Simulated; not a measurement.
**V_Li in LiF (Fm-3m), charge 0**

How does the lattice of LiF (Fm-3m) respond to V_Li at charge 0, and which states lie at the filling edge? The model is a cell of 96 host atoms with 1 Li taken out.

Method: plane-wave PAW DFT, PBEsol; relaxation and single points of a defect supercell.

## 1. Starting point

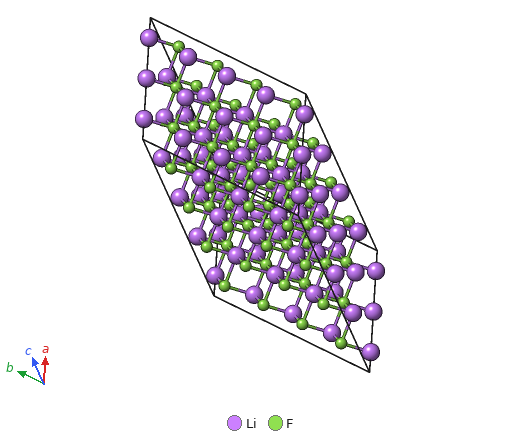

Start, viewed from a free direction; lithium purple, fluorine green. Some periodic images of atoms are drawn too.

The cell holds 95 atoms: 47 Li and 48 F. Cell: a = 8.499 Å, b = 11.332 Å, c = 11.332 Å, α = 60.0°, β = 60.0°, γ = 60.0°. It derives from LiF (space group Fm-3m). Nearest the centre at fractional (0.667, 0.500, 0.500): F54 at 2.00 Å, F46 at 2.00 Å, F52 at 2.00 Å, F76 at 2.00 Å, F78 at 2.00 Å, F84 at 2.00 Å, Li86 at 2.83 Å, Li92 at 2.83 Å.

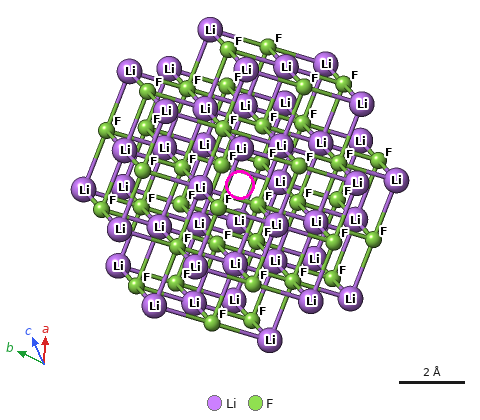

The atoms within 5 Å of the centre. A ring marks the centre wherever it is empty.

Known beforehand: the electronic dielectric constant, 2.09, and the static one, 9.46, from a response run on this crystal (DFPT, PBEsol) at that run's own cell.

The cell's shortest repeat is 8.5 Å.

The total moment is held at 1 μB.

## 2. Relaxation, PBEsol

Random displacements of about 0.05 Å break the site symmetry at the start, so that the relaxation can reach a distorted minimum if there is one. Forces are taken at one point at (¼, ¼, ¼). The electron count is odd, so at least one spin is unpaired; this run locks the moment at 1 μB.

A first try with fixed occupations did not converge (100 cycles in all, 2.1 min). This run has a Fermi–Dirac width of 0.01 eV.

Contents of q0_M1.relax_smeared/input.yaml:

```yaml
crystal:
  lattice:
    - [0.0, 2.00329385, 2.00329385]
    - [2.00329385, 0.0, 2.00329385]
    - [2.00329385, 2.00329385, 0.0]
  atoms:
    - { symbol: Li, position: [0.0, 0.0, 0.0] }
    - { symbol: F, position: [0.5, 0.5, 0.5] }
  supercell: [3, 4, 4]
  defects: [{ vacancy: 84 }]
basis:
  ecutwfc: 420
  xc_grid: 2
hamiltonian:
  xc: pbesol
  pseudopotentials: { kind: paw, paw: { folder: soft_1 }, xc_functional: pbe }
kpoints:
  mp_grid: { grid: [1, 1, 1], shift: [0.25, 0.25, 0.25] }
magnetization:
  spin_polarized: true
  initial_magnetization: 1
  spin_locking: { lock_magnetization: hard }
scf:
  occupations: { method: fermi_dirac, width: 0.01 }
  max_iter: 100
output:
  forces: true
  charged_corrections: { epsilon: 2.09, static_epsilon: 9.46 }
relax:
  f_tol: 0.02
  max_steps: 80
  random_displacement: { amplitude: 0.05, seed: 1055 }
checkpoint:
  write: "../q0_M1.relax_smeared.run"
  compress: false
  write_wavefunctions: true
  write_every: 100000
```

Command:

```bash
> dft run input.yaml --threads 4 --pin off --max-ram 7536MiB --backend cpu --events-out ev --progress --plain --runs-dir out
```

Numbers of over 12 decimals in the logs are rounded to 6 here.

What it wrote:

```text
[... repeated set-up lines and file paths are left out, and long positions are rounded to six places ...]
Engine: dft, aarch64-unknown-linux-gnu
Pseudopotentials: kind: paw
Pseudopotential: Li, paw, valence charge 3, recommended cutoff 420 eV (normal), soft_1/Li.paw
Pseudopotential: F, paw, valence charge 7, recommended cutoff 420 eV (normal), soft_1/F.paw
Functional definition: PBEsol
  exchange = pbesol_x
  correlation = pbesol_c
Crystal: 95 atoms, lattice volume = 771.801 Å³
Basis set: ecut = 420 eV, 15053 PW (Γ), exchange–correlation on 120×160×160 points (8 copies of the dense FFT grid, shifted against one another)
Bands: 334, of which v1, the nominal top of the filled ones, is band 239 counted from 1 (238 counted from 0)
Symmetry: 1 space group operations
k-points: 1
Non-local potential: Li, projectors of the file, l = 0: 3, l = 1: 2, l = 2: 1
Non-local potential: F, projectors of the file, l = 0: 2, l = 1: 2, l = 2: 1
PAW form: soft (Blöchl's): semilocal exchange-correlation on the pseudo side does not see the compensation charge
PAW frozen core: F, regenerated for the run's functional, and the local potential with it (the file was generated under x = pbe(κ = 0.804, μ = 0.219515), c = pbe(β = 0.066725))
PAW one-centre angular grid: Li, 110 points (default); XC on 64 Gauss nodes
PAW one-centre angular grid: F, 110 points (default); XC on 64 Gauss nodes
Initial density: superposition of atomic densities (chi_scale 0.1, normalization cell, long waves kept (reshape's long-wave potential 0.34 eV rms))
Starting moments: Σ|m| = 1 μB on 95 of 95 sites
Initial wavefunctions: pseudopotential atomic-orbital guess
Functional: x = pbesol(κ = 0.804, μ = 0.123457), c = pbesol(β = 0.046)
SCF iter   1: F=—  HF=-48101.669621 eV  |F-HF|=—  |Δ(HF+E_count)|=         —  Δρ=3.81e-2 (↑3.01e-2 ↓3.81e-2)  dr2=2.19e1  dr2_m=6.82e-1  M=1.000 μB ∫|m|=1.043 μB  β_m=0.30  ethr=3.10e-3  ⟨swp⟩=6.0  Hψ=2811  notcnv=0  defer=92
preconditioner: auto → Resta (q_TF=auto, 2.518 Å⁻¹)  ε∞=2.8  [insulator: Δε(μ)=0.085 eV  Ē_g=19.284 eV  σ=0.010 eV  W_gap=0.97  n_scr=206 (ndim 8)  ℏωp=26.2 eV  f_vac=0.000  D(μ)=2.88/eV (n_scr^D=8)  ε∞_Penn≈2.8]
spin=Collinear: Resta preconditioning applied to the charge; magnetization (m = ρ↑ − ρ↓) channel mixes plain (no charge-response kernel on spin).
SCF iter   2: F=—  HF=-48102.226752 eV  |F-HF|=—  |Δ(HF+E_count)|=   5.57e-1  Δρ=2.75e-2 (↑2.08e-2 ↓2.75e-2)  dr2=1.08e1  dr2_m=4.39e-1  M=1.000 μB ∫|m|=1.042 μB  β_m=0.44  ethr=3.10e-3  ⟨swp⟩=2.0  Hψ=800  notcnv=0  defer=174
SCF iter   3: F=—  HF=-48103.979388 eV  |F-HF|=—  |Δ(HF+E_count)|=    1.75e0  Δρ=2.80e-2 (↑1.42e-2 ↓2.80e-2)  dr2=8.74e0  dr2_m=9.64e-1  M=1.000 μB ∫|m|=1.068 μB  β_m=0.59  ethr=2.26e-3  ⟨swp⟩=2.0  Hψ=788  notcnv=0  defer=174
SCF iter   4: F=—  HF=-48105.193210 eV  |F-HF|=—  |Δ(HF+E_count)|=    1.21e0  Δρ=3.35e-2 (↑8.85e-3 ↓3.35e-2)  dr2=9.33e0  dr2_m=1.51e0  M=1.000 μB ∫|m|=1.129 μB  β_m=0.49  ethr=1.83e-3  ⟨swp⟩=2.0  Hψ=891  notcnv=0  defer=174
SCF iter   5: F=—  HF=-48104.457851 eV  |F-HF|=—  |Δ(HF+E_count)|=   7.35e-1  Δρ=2.30e-2 (↑2.99e-3 ↓2.30e-2)  dr2=4.41e0  dr2_m=8.98e-1  M=1.000 μB ∫|m|=1.117 μB  β_m=0.52  ethr=1.83e-3  ⟨swp⟩=2.0  Hψ=938  notcnv=0  defer=175
SCF iter   6: F=—  HF=-48104.489552 eV  |F-HF|=—  |Δ(HF+E_count)|=   3.17e-2  Δρ=2.03e-2 (↑3.22e-3 ↓2.03e-2)  dr2=3.52e0  dr2_m=6.35e-1  M=1.000 μB ∫|m|=1.124 μB  β_m=0.41  ethr=9.24e-4  ⟨swp⟩=1.5  Hψ=636  notcnv=0  defer=175
SCF iter   7: F=—  HF=-48104.318963 eV  |F-HF|=—  |Δ(HF+E_count)|=   1.71e-1  Δρ=1.70e-2 (↑2.05e-3 ↓1.70e-2)  dr2=1.96e0  dr2_m=4.95e-1  M=1.000 μB ∫|m|=1.121 μB  β_m=0.43  ethr=7.38e-4  ⟨swp⟩=1.5  Hψ=495  notcnv=0  defer=175
SCF iter   8: F=—  HF=-48104.249272 eV  |F-HF|=—  |Δ(HF+E_count)|=   6.97e-2  Δρ=1.30e-2 (↑1.81e-3 ↓1.30e-2)  dr2=1.19e0  dr2_m=3.01e-1  M=1.000 μB ∫|m|=1.099 μB  β_m=0.71  ethr=4.10e-4  ⟨swp⟩=1.0  Hψ=631  notcnv=0  defer=176
SCF iter   9: F=—  HF=-48104.335039 eV  |F-HF|=—  |Δ(HF+E_count)|=   8.58e-2  Δρ=1.91e-2 (↑1.40e-3 ↓1.91e-2)  dr2=2.96e0  dr2_m=6.10e-1  M=1.000 μB ∫|m|=1.110 μB  β_m=0.19  ethr=2.48e-4  ⟨swp⟩=2.0  Hψ=653  notcnv=0  defer=175  recentre
SCF iter  10: F=—  HF=-48104.234372 eV  |F-HF|=—  |Δ(HF+E_count)|=   1.01e-1  Δρ=6.99e-3 (↑1.70e-3 ↓6.99e-3)  dr2=5.15e-1  dr2_m=7.86e-2  M=1.000 μB ∫|m|=1.075 μB  β_m=0.60  ethr=2.48e-4  ⟨swp⟩=1.0  Hψ=493  notcnv=0  defer=175
SCF iter  11: F=—  HF=-48104.258834 eV  |F-HF|=—  |Δ(HF+E_count)|=   2.45e-2  Δρ=8.24e-3 (↑9.49e-4 ↓8.24e-3)  dr2=5.15e-1  dr2_m=1.22e-1  M=1.000 μB ∫|m|=1.074 μB  β_m=0.68  ethr=1.08e-4  ⟨swp⟩=2.0  Hψ=507  notcnv=0  defer=175
SCF iter  12: F=—  HF=-48104.285349 eV  |F-HF|=—  |Δ(HF+E_count)|=   2.65e-2  Δρ=1.35e-2 (↑6.09e-4 ↓1.35e-2)  dr2=1.47e0  dr2_m=3.14e-1  M=1.000 μB ∫|m|=1.100 μB  β_m=0.46  ethr=1.08e-4  ⟨swp⟩=1.5  Hψ=635  notcnv=0  defer=175  recentre
SCF iter  13: F=—  HF=-48104.272890 eV  |F-HF|=—  |Δ(HF+E_count)|=   1.25e-2  Δρ=1.47e-2 (↑5.17e-4 ↓1.47e-2)  dr2=1.53e0  dr2_m=3.85e-1  M=1.000 μB ∫|m|=1.098 μB  β_m=0.41  ethr=1.08e-4  ⟨swp⟩=1.5  Hψ=494  notcnv=0  defer=175
SCF iter  14: F=—  HF=-48104.249425 eV  |F-HF|=—  |Δ(HF+E_count)|=   2.35e-2  Δρ=8.16e-3 (↑5.56e-4 ↓8.16e-3)  dr2=5.60e-1  dr2_m=1.15e-1  M=1.000 μB ∫|m|=1.070 μB  β_m=0.34  ethr=1.08e-4  ⟨swp⟩=1.0  Hψ=631  notcnv=0  defer=175
SCF iter  15: F=—  HF=-48104.248897 eV  |F-HF|=—  |Δ(HF+E_count)|=   5.28e-4  Δρ=7.94e-3 (↑5.56e-4 ↓7.94e-3)  dr2=5.07e-1  dr2_m=1.11e-1  M=1.000 μB ∫|m|=1.072 μB  β_m=0.27  ethr=1.08e-4  ⟨swp⟩=1.0  Hψ=492  notcnv=0  defer=175
SCF iter  16: F=—  HF=-48104.241861 eV  |F-HF|=—  |Δ(HF+E_count)|=   7.04e-3  Δρ=4.51e-3 (↑4.33e-4 ↓4.51e-3)  dr2=1.64e-1  dr2_m=3.67e-2  M=1.000 μB ∫|m|=1.065 μB  β_m=0.29  ethr=1.06e-4  ⟨swp⟩=1.0  Hψ=492  notcnv=0  defer=175
SCF iter  17: F=—  HF=-48104.240711 eV  |F-HF|=—  |Δ(HF+E_count)|=   1.15e-3  Δρ=3.76e-3 (↑3.60e-4 ↓3.76e-3)  dr2=1.13e-1  dr2_m=2.51e-2  M=1.000 μB ∫|m|=1.064 μB  β_m=0.23  ethr=3.44e-5  ⟨swp⟩=1.0  Hψ=492  notcnv=0  defer=176
SCF iter  18: F=—  HF=-48104.240123 eV  |F-HF|=—  |Δ(HF+E_count)|=   5.88e-4  Δρ=2.20e-3 (↑3.14e-4 ↓2.20e-3)  dr2=5.28e-2  dr2_m=7.89e-3  M=1.000 μB ∫|m|=1.062 μB  β_m=0.15  ethr=2.36e-5  ⟨swp⟩=1.0  Hψ=492  notcnv=0  defer=176
SCF iter  19: F=—  HF=-48104.238254 eV  |F-HF|=—  |Δ(HF+E_count)|=   1.87e-3  Δρ=1.87e-3 (↑2.92e-4 ↓1.87e-3)  dr2=3.70e-2  dr2_m=5.75e-3  M=1.000 μB ∫|m|=1.062 μB  β_m=0.22  ethr=1.11e-5  ⟨swp⟩=2.0  Hψ=504  notcnv=0  defer=176
[...]
SCF iter   9: F=—  HF=-48105.115374 eV  |F-HF|=—  |Δ(HF+E_count)|=   4.39e-5  Δρ=2.37e-4 (↑5.22e-5 ↓2.37e-4)  dr2=4.94e-4  dr2_m=1.02e-4  M=1.000 μB ∫|m|=1.067 μB  β_m=0.22  ethr=5.63e-8  ⟨swp⟩=2.0  Hψ=786  notcnv=0  defer=176
SCF iter  10: F=—  HF=-48105.115327 eV  |F-HF|=—  |Δ(HF+E_count)|=   4.69e-5  Δρ=1.62e-4 (↑4.66e-5 ↓1.62e-4)  dr2=1.68e-4  dr2_m=5.55e-5  M=1.000 μB ∫|m|=1.067 μB  β_m=0.20  ethr=5.63e-8  ⟨swp⟩=2.0  Hψ=522  notcnv=0  defer=176
SCF iter  11: F=—  HF=-48105.115343 eV  |F-HF|=—  |Δ(HF+E_count)|=   1.60e-5  Δρ=1.20e-4 (↑2.87e-5 ↓1.20e-4)  dr2=1.10e-4  dr2_m=2.53e-5  M=1.000 μB ∫|m|=1.067 μB  β_m=0.17  ethr=3.51e-8  ⟨swp⟩=1.5  Hψ=638  notcnv=0  defer=176
SCF iter  12: F=—  HF=-48105.115326 eV  |F-HF|=—  |Δ(HF+E_count)|=   1.72e-5  Δρ=4.19e-5 (↑2.56e-5 ↓4.19e-5)  dr2=2.36e-5  dr2_m=4.20e-6  M=1.000 μB ∫|m|=1.067 μB  β_m=0.16  ethr=2.31e-8  ⟨swp⟩=1.0  Hψ=492  notcnv=0  defer=176
SCF iter  13: F=—  HF=-48105.116757 eV  |F-HF|=—  |Δ(HF+E_count)|=   1.43e-3  Δρ=3.28e-5 (↑1.84e-5 ↓3.28e-5)  dr2=9.96e-6  dr2_m=3.00e-6  M=1.000 μB ∫|m|=1.067 μB  β_m=0.26  ethr=4.95e-9  ⟨swp⟩=1.0  Hψ=492  notcnv=0  defer=176
SCF iter  14: F=—  HF=-48105.116758 eV  |F-HF|=—  |Δ(HF+E_count)|=   4.60e-7  Δρ=4.63e-5 (↑1.08e-5 ↓4.63e-5)  dr2=1.24e-5  dr2_m=3.33e-6  M=1.000 μB ∫|m|=1.067 μB  β_m=0.21  ethr=2.09e-9  ⟨swp⟩=1.5  Hψ=519  notcnv=0  defer=176
SCF iter  15: F=—  HF=-48105.116757 eV  |F-HF|=—  |Δ(HF+E_count)|=   4.77e-7  Δρ=2.69e-5 (↑6.27e-6 ↓2.69e-5)  dr2=5.08e-6  dr2_m=1.38e-6  M=1.000 μB ∫|m|=1.067 μB  β_m=0.21  ethr=2.09e-9  ⟨swp⟩=1.5  Hψ=493  notcnv=0  defer=176
SCF iter  16: F=—  HF=-48105.116757 eV  |F-HF|=—  |Δ(HF+E_count)|=   6.62e-8  Δρ=1.13e-5 (↑3.93e-6 ↓1.13e-5)  dr2=7.29e-7  dr2_m=2.32e-7  M=1.000 μB ∫|m|=1.067 μB  β_m=0.28  ethr=1.07e-9  ⟨swp⟩=1.0  Hψ=492  notcnv=0  defer=176
SCF iter  17: F=—  HF=-48105.116757 eV  |F-HF|=—  |Δ(HF+E_count)|=   5.14e-8  Δρ=6.84e-6 (↑2.29e-6 ↓6.84e-6)  dr2=3.81e-7  dr2_m=8.85e-8  M=1.000 μB ∫|m|=1.067 μB  β_m=0.43  ethr=1.53e-10  ⟨swp⟩=1.5  Hψ=493  notcnv=0  defer=176
SCF iter  18: F=—  HF=-48105.116757 eV  |F-HF|=—  |Δ(HF+E_count)|=   6.64e-8  Δρ=1.19e-5 (↑1.28e-6 ↓1.19e-5)  dr2=1.39e-6  dr2_m=2.31e-7  M=1.000 μB ∫|m|=1.067 μB  β_m=0.31  ethr=7.99e-11  ⟨swp⟩=2.0  Hψ=641  notcnv=0  defer=176  recentre
SCF iter  19: F=—  HF=-48105.116757 eV  |F-HF|=—  |Δ(HF+E_count)|=   3.40e-8  Δρ=7.23e-6 (↑1.06e-6 ↓7.23e-6)  dr2=4.73e-7  dr2_m=9.05e-8  M=1.000 μB ∫|m|=1.067 μB  β_m=0.25  ethr=7.99e-11  ⟨swp⟩=2.0  Hψ=784  notcnv=0  defer=176
iter 20 did not close the SCF: its close was put off for a magnetic moment that had not settled (scf_convergence_deferred on its scf_iter line)
SCF iter  20: F=-48105.116757 eV  HF=-48105.116757 eV  |F-HF|=3.48e-8  |Δ(HF+E_count)|=   1.05e-8  Δρ=2.56e-6 (↑6.51e-7 ↓2.56e-6)  dr2=4.98e-8  dr2_m=1.10e-8  M=1.000 μB ∫|m|=1.067 μB  β_m=0.23  ethr=2.10e-11  ⟨swp⟩=2.0  Hψ=1334  notcnv=0
iter 21 did not close the SCF: its close was put off for a magnetic moment that had not settled (scf_convergence_deferred on its scf_iter line)
SCF iter  21: F=-48105.116757 eV  HF=-48105.116757 eV  |F-HF|=3.69e-9  |Δ(HF+E_count)|=  1.31e-10  Δρ=9.83e-7 (↑4.00e-7 ↓9.83e-7)  dr2=8.56e-9  dr2_m=1.98e-9  M=1.000 μB ∫|m|=1.067 μB  β_m=0.25  ethr=1.04e-11  ⟨swp⟩=1.0  Hψ=1169  notcnv=0
SCF iter  22: F=-48105.116757 eV  HF=-48105.116757 eV  |F-HF|=1.40e-9  |Δ(HF+E_count)|=  6.98e-10  Δρ=4.23e-7 (↑3.30e-7 ↓4.23e-7)  dr2=1.28e-9  dr2_m=2.86e-10  M=1.000 μB ∫|m|=1.067 μB  ethr=1.79e-12  ⟨swp⟩=1.0  Hψ=1168  notcnv=0
SCF 4 converged in 22 iterations: F = -48105.116757 eV  dr2 = 1.28e-9
relax step   4: F+E_penalty+E_count = -48105.11675715 eV  Δ(F+E_penalty+E_count) = -7.379e-3 eV  max|allowed force component| = 1.803e-2 eV/Å  Δτ_max = 0.0205 Å  (22 SCF iters, accepted)
NSCF: frozen V_eff on 1 k-points
the band table was solved once a step of the walk had ended and its energy, with any forces and stress, was formed, with the checks that follow a solve (2778 applications of the Hamiltonian). They found nothing against the state; [...]
SCF converged after 22 iterations
Stability checked in part: among states of this total moment the steps that led to this state did not find it unstable. No probe was made; neither looks for a lower state of another moment (fixed_total_moment; see scf.lower_state_search)
Magnetization: 1.0000 μB (239.0000 up, 238.0000 down)
Absolute magnetization: 1.0666 μB (∫|ρ↑−ρ↓|, with the PAW one-centre terms)
Spin contamination: 0.0003 ħ² per cell (⟨S²⟩ above its minimum at these occupations)
Per-site moments (μB) at R_I (Å): [(-6.565532849033738e-6, 0.823579), (0.00644292, 0.816977), (8.61523252248417e-6, 0.821288), [... 92 left out ...]
Free energy (F): -48105.116757 eV
Harris-Foulkes:  -48105.116757 eV  (|F-HF|=1.40e-9)
Internal energy: -48105.097364 eV  (E = F + TS)
E sigma→0 (E₀):  -48105.107061 eV
Entropy (-TS):   -0.019393 eV (-0.204 meV/atom)
Fermi energy:    0.924144 (↑ 5.484976, ↓ 0.924144) eV
--- Per-component energies (eV) ---
  E_band       = -5564.199961
  E_kinetic    = 10327.223446
  E_local      = -31216.085626  (includes V_loc(G=0)·N_el)
  E_nonlocal   = 3291.250176
  E_hartree    = 10805.262515
  E_xc         = -4107.612935
  E_vxc        = -5306.171586  (∫ρ·V_xc dr)
  E_paw        = -10578.982958  (= ΣΔE_a)
  E_vpaw       = -4270.988343  (= ΣTr[D̂ρ^β])
  E_aug_tail   = 0.046739  (compensation charges beyond the density's cutoff)
  E_ewald      = -26628.235970
  E_core_change = 2.037248  (= ΣΔE_core)
  E_smearing   = -0.019393  (= −TS)
  E_closure    = -0.000000  (closes the sum)
  Σ components = -48105.116757   (vs F -48105.116757, Δ=0.00e0)
--- Forces (eV/Å), atoms counted from 1 ---
  atom   1  Li     0.00120016    -0.00231775    -0.00224150
  atom   2  F     -0.00577833    -0.00036262    -0.00215630
  [... 10 atoms left out ...]
  atom  13  Li    -0.00188393    -0.00394460     0.00039055
  [... 32 atoms left out ...]
  atom  46  F      0.00107749     0.00389760     0.00896734
  [... 5 atoms left out ...]
  atom  52  F      0.00143216     0.00995890     0.00660768
  atom  53  Li    -0.00053651     0.00064339    -0.00556250
  atom  54  F     -0.00583707    -0.00054751     0.00143977
  [... 21 atoms left out ...]
  atom  76  F      0.00587609    -0.00095204     0.00084617
  atom  77  Li     0.00086384    -0.00179018     0.00355134
  atom  78  F      0.00084755    -0.01037880    -0.00283576
  [... 4 atoms left out ...]
  atom  83  Li    -0.00519060     0.00718142    -0.00397890
  atom  84  F      0.00042220    -0.00603848    -0.00884677
  [... 11 atoms left out ...]
  max |Σ_I F_I| component: 3.35e-6 eV/Å
--- Band table (eV) ---
  k-point 0 ↑: bands = ["-39.3054", "-39.2870", "-39.2821", "-39.2761", [... 326 left out ...] "18.6328", "18.7790", "18.8143", "18.8364"]
  k-point 0 ↓: bands = ["-39.3056", "-39.2872", "-39.2823", "-39.2763", [... 326 left out ...] "18.6344", "18.7815", "18.8162", "18.8381"]
--- Relaxed structure (4 steps of the walk, 4 accepted, 0 SCFs on fresh bases) ---
  F+E_penalty+E_count = -48105.11675715 eV   max|allowed force component| = 1.803e-2 eV/Å
  atoms:
    - { symbol: Li, position: [0.000179, -7.857678202803734e-5, -6.68067377692522e-5] }
    - { symbol: F, position: [0.167068, 0.124446, 0.124353] }
    [... 10 atoms left out ...]
    - { symbol: Li, position: [-0.008410, 0.256353, 0.499441] }
    [... 32 atoms left out ...]
    - { symbol: F, position: [0.491078, 0.368446, 0.631401] }
    [... 5 atoms left out ...]
    - { symbol: F, position: [0.490917, 0.631511, 0.368352] }
    - { symbol: Li, position: [0.339426, 0.500114, 0.499862] }
    - { symbol: F, position: [0.490948, 0.631962, 0.631954] }
    [... 21 atoms left out ...]
    - { symbol: F, position: [0.842372, 0.367846, 0.367780] }
    - { symbol: Li, position: [0.666525, 0.255832, 0.499562] }
    - { symbol: F, position: [0.842349, 0.368278, 0.631410] }
    [... 4 atoms left out ...]
    - { symbol: Li, position: [0.666302, 0.499864, 0.255862] }
    - { symbol: F, position: [0.842328, 0.631350, 0.368334] }
    [... 11 atoms left out ...]
```

It took 3.8 min on 4 threads of Arm Neoverse V2, shared host; peak memory 3 GiB.

(Part 1 of 2 ends here.)

[Logs are printed without paths, hosts, clocks, repeated set-up lines and the standing remarks that a program may print on its own settings, such as how far it seeks lower states.]

[Hosts, paths, dates, database ids (printed as entryN), source tags and the programs' standing remarks are cut or masked in the printed files.]

[A defect's name tells the site on which it was built; relaxed atoms can leave that site.]

[For some hosts the program warned that the k-mesh of the response run may be too coarse for force constants and the static dielectric constant; such warnings are not shown here.]
